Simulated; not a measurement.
# Geometry relaxation, with input and output: SiF$_{4}$

SiF$_{4}$, computed with RKS PBE0-D4/def2-TZVP.

Figures and captions count atoms from 1; the log counts them from 0 in places.

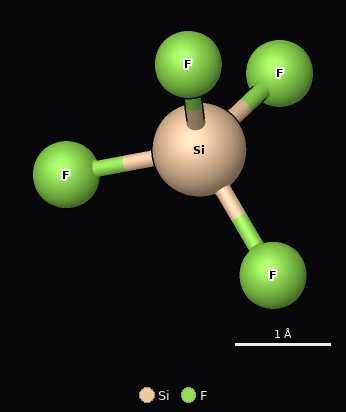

Fig. 1: The input geometry (ball-and-stick view, seen at a tilt). Bond lengths as drawn: F–Si 1.56 to 1.57 Å.

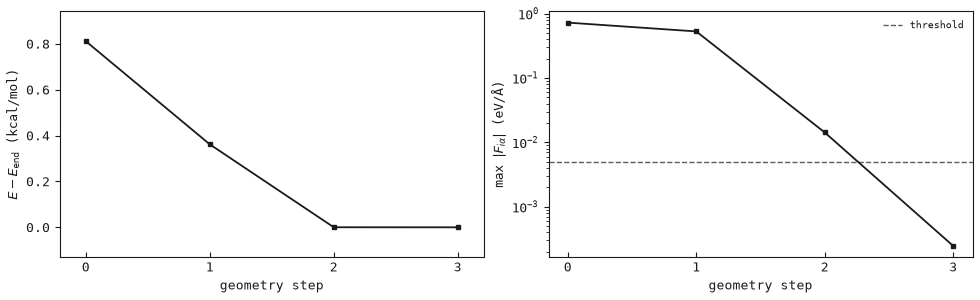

Fig. 2: Progress of the relaxation, step by step (the first geometry is step 0 here and step 1 in the log).

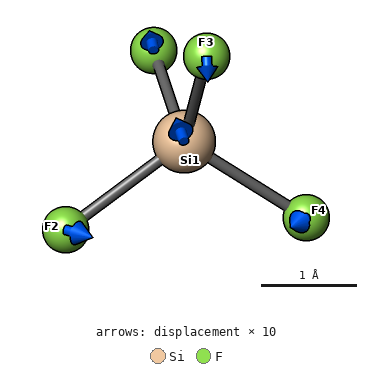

Fig. 3: The starting structure with the displacements as blue arrows, magnified 10 times (ball-and-stick view, seen at a tilt). The two geometries are laid on each other by the best rigid fit. After 3 geometry steps the energy has fallen by 0.81 kcal/mol. The largest force component goes from 0.73 to 0.00025 eV/Å. The largest move after the best rigid fit is that of Si1, 0.039 Å. By element the largest moves are Si 0.039 Å, F 0.037 Å. Among the contacts that change: Si1–F5 1.568 → 1.562 Å. Among the angles that change: F2–Si1–F5 106.8° → 109.5°, F2–Si1–F3 111.5° → 109.5°, F3–Si1–F4 111.5° → 109.5°. (Atoms are counted from 1 in the order of the input.)

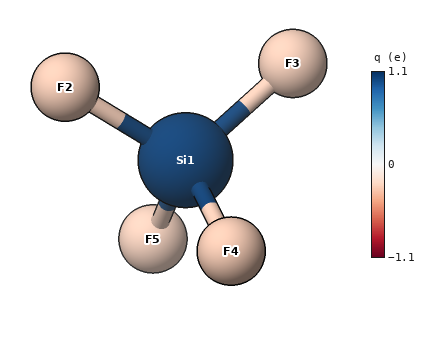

Fig. 4: Mulliken charges, as the colour of each atom (ball-and-stick view, seen at a tilt; atoms are numbered from 1 in the order of the input; Mulliken charges depend strongly on the basis). By element: Si +1.04 and F −0.26 e.

These pictures come from the run below.

### Input file
```yaml
crystal:
  periodic: [false, false, false]
  atoms:
    - {symbol: Si, position_ang: [-2.176513, 1.932986, -1.654612]}
    - {symbol: F, position_ang: [-1.716210, 3.243756, -0.934396]}
    - {symbol: F, position_ang: [-0.978295, 1.212797, -2.356821]}
    - {symbol: F, position_ang: [-2.943324, 0.965946, -0.696738]}
    - {symbol: F, position_ang: [-3.180896, 2.361797, -2.780041]}
basis:
  gaussian: {orbitals: def2-TZVP}
hamiltonian: {xc: pbe0, dispersion: d4}
relax: {f_tol: 0.005, max_steps: 200}
```

Command:
```bash
dft run in.yaml --threads 4 --pin off --events-out ev --progress --plain --max-ram 66560MiB --backend cuda --devices 0, --max-vram 37GiB
```

### What the program printed
```
Functional definition: PBE0
  name "PBE0"
  cite "Adamo & Barone, J. Chem. Phys. 110, 6158 (1999) doi:10.1063/1.478522"
  cite "Perdew, Burke & Ernzerhof, Phys. Rev. Lett. 77, 3865 (1996) doi:10.1103/PhysRevLett.77.3865"
  parent pbe
  parameter a = 0.25
  parameter kappa = 0.804
  parameter beta = 0.06672455060314922
  exchange = (1 - a)*pbe_x(kappa = kappa, mu = beta*pi^2/3) + a*exact_x
  correlation = pbe_c(beta = beta)
892 factors; their error is unknown
mean field evaluation 1: about -18739.9588 eV, gradient 5.7e1 eV
mean field evaluation 2: about -18735.9130 eV, gradient 8.1e1 eV
mean field evaluation 4: about -18744.0886 eV, gradient 4.4e-1 eV
mean field evaluation 8: about -18744.1643 eV, gradient 1.1e-2 eV
mean field -18744.16427502 eV, -688.8353318561 hartree, gradient 1.2e-5 eV, S^2 0.000000; 0 other end points of the search recorded, 0 dependent functions left out
the calculation of the forces begins
reference -18744.16429396 eV, -688.8353325521 hartree; 25, 25 occupied and 136, 136 virtual orbitals, 892 factors
relax step   1: F+E_penalty+E_count = -18744.23537472 eV  Δ(F+E_penalty+E_count) = +0.000e0 eV  max|allowed force component| = 7.252e-1 eV/Å  Δτ_max = 0.0000 Å  (24 SCF iters, accepted)
these checks for a lower state are left out or cut short: starts, cluster_reference, orbital_swaps, neighbouring_geometries, increment
892 factors; their error is unknown
mean field evaluation 16: about -18744.1084 eV, gradient 5.8e-3 eV
mean field -18744.18376477 eV, -688.8360480913 hartree, gradient 2.5e-5 eV, S^2 0.000000; 0 other end points of the search recorded, 0 dependent functions left out
the calculation of the forces begins
reference -18744.18378369 eV, -688.8360487864 hartree; 25, 25 occupied and 136, 136 virtual orbitals, 892 factors
relax step   2: F+E_penalty+E_count = -18744.25487840 eV  Δ(F+E_penalty+E_count) = -1.950e-2 eV  max|allowed force component| = 5.291e-1 eV/Å  Δτ_max = 0.0127 Å  (26 SCF iters, accepted)
these checks for a lower state are left out or cut short: starts, cluster_reference, orbital_swaps, neighbouring_geometries, increment
892 factors; their error is unknown
mean field -18744.19942188 eV, -688.8366234793 hartree, gradient 2.7e-5 eV, S^2 0.000000; 0 other end points of the search recorded, 0 dependent functions left out
the calculation of the forces begins
reference -18744.19944075 eV, -688.8366241727 hartree; 25, 25 occupied and 136, 136 virtual orbitals, 892 factors
relax step   3: F+E_penalty+E_count = -18744.27056315 eV  Δ(F+E_penalty+E_count) = -1.568e-2 eV  max|allowed force component| = 1.424e-2 eV/Å  Δτ_max = 0.0260 Å  (25 SCF iters, accepted)
these checks for a lower state are left out or cut short: starts, cluster_reference, orbital_swaps, neighbouring_geometries, increment
892 factors; their error is unknown
mean field evaluation 32: about -18744.1994 eV, gradient 5.9e-5 eV
mean field -18744.19943508 eV, -688.8366239643 hartree, gradient 5.9e-5 eV, S^2 0.000000; 0 other end points of the search recorded, 0 dependent functions left out
the calculation of the forces begins
reference -18744.19945394 eV, -688.8366246577 hartree; 25, 25 occupied and 136, 136 virtual orbitals, 892 factors
relax step   4: F+E_penalty+E_count = -18744.27057289 eV  Δ(F+E_penalty+E_count) = -9.744e-6 eV  max|allowed force component| = 2.459e-4 eV/Å  Δτ_max = 0.0007 Å  (18 SCF iters, accepted)
892 factors; their error is unknown
mean field -18744.19943508 eV, -688.8366239643 hartree, gradient 5.9e-5 eV, S^2 0.000000; 1 other end points of the search recorded, 0 dependent functions left out
the calculation of the forces begins
reference -18744.19945394 eV, -688.8366246577 hartree; 25, 25 occupied and 136, 136 virtual orbitals, 892 factors
Total energy: -18744.27059176 eV, -688.8392389242 hartree
Atom 0 at    -2.199050     1.943460    -1.684523 Å, force     0.000099    -0.000049     0.000131 eV/Å
Atom 1 at    -1.705893     3.212209    -0.918860 Å, force    -0.000105    -0.000239    -0.000024 eV/Å
Atom 2 at    -0.976240     1.215912    -2.328401 Å, force    -0.000210     0.000153    -0.000043 eV/Å
Atom 3 at    -2.912910     0.977578    -0.686199 Å, force     0.000077     0.000246    -0.000083 eV/Å
Atom 4 at    -3.201144     2.368123    -2.804625 Å, force     0.000139    -0.000111     0.000019 eV/Å
Dipole moment:    -0.000006     0.000008    -0.000004 e Å
```

### Trajectory as extended XYZ (Å, eV, eV/Å), 4 frames, from step=1 to step=4
```
5
Properties=species:S:1:pos:R:3:forces:R:3 step=1 energy=-18744.23538
Si   -2.1765    1.9330   -1.6546   -0.4921   0.2970  -0.7252
F    -1.7162    3.2438   -0.9344    0.1240  -0.3444   0.1559
F    -0.9783    1.2128   -2.3568    0.0250   0.0240   0.3605
F    -2.9433    0.9659   -0.6967    0.3098   0.0517   0.1560
F    -3.1809    2.3618   -2.7800    0.0333  -0.0284   0.0529
5
Properties=species:S:1:pos:R:3:forces:R:3 step=2 energy=-18744.25488
Si   -2.1840    1.9364   -1.6643   -0.3617   0.2100  -0.5291
F    -1.7123    3.2333   -0.9299    0.0842  -0.2164   0.1153
F    -0.9775    1.2138   -2.3463    0.0253   0.0103   0.2301
F    -2.9329    0.9692   -0.6936    0.1985   0.0301   0.1150
F    -3.1885    2.3646   -2.7885    0.0536  -0.0339   0.0687
5
Properties=species:S:1:pos:R:3:forces:R:3 step=3 energy=-18744.27056
Si   -2.1990    1.9434   -1.6844    0.0021   0.0000   0.0030
F    -1.7060    3.2124   -0.9194    0.0035   0.0053   0.0075
F    -0.9764    1.2159   -2.3281    0.0085  -0.0045  -0.0047
F    -2.9129    0.9774   -0.6867   -0.0032  -0.0043   0.0085
F    -3.2010    2.3683   -2.8040   -0.0108   0.0035  -0.0142
5
Properties=species:S:1:pos:R:3:forces:R:3 step=4 energy=-18744.27057
Si   -2.1991    1.9435   -1.6845    0.0001   0.0000   0.0001
F    -1.7059    3.2122   -0.9189   -0.0001  -0.0002   0.0000
F    -0.9762    1.2159   -2.3284   -0.0002   0.0002   0.0000
F    -2.9129    0.9776   -0.6862    0.0001   0.0002  -0.0001
F    -3.2011    2.3681   -2.8046    0.0001  -0.0001   0.0000
```

### Results in brief

- outcome: converged
- total energy: −18744.2706 eV
- mean-field energy: −18744.1995 eV
- dispersion energy: −0.0711 eV
- SCF solution under orbital rotations: stable
- largest force (length of the vector) at the end: under 0.001 eV/Å
- dipole moment: 0.00 D
- hardware: 4 CPU threads and a GPU, shared host
- wall time: 8 s (CPU time 9.4 s)
- peak memory: 1.5 GiB

Hardware used: one NVIDIA H100 GPU, with 4 threads of AMD EPYC 7R13. The machine and GPU were shared, and the program was a development build.
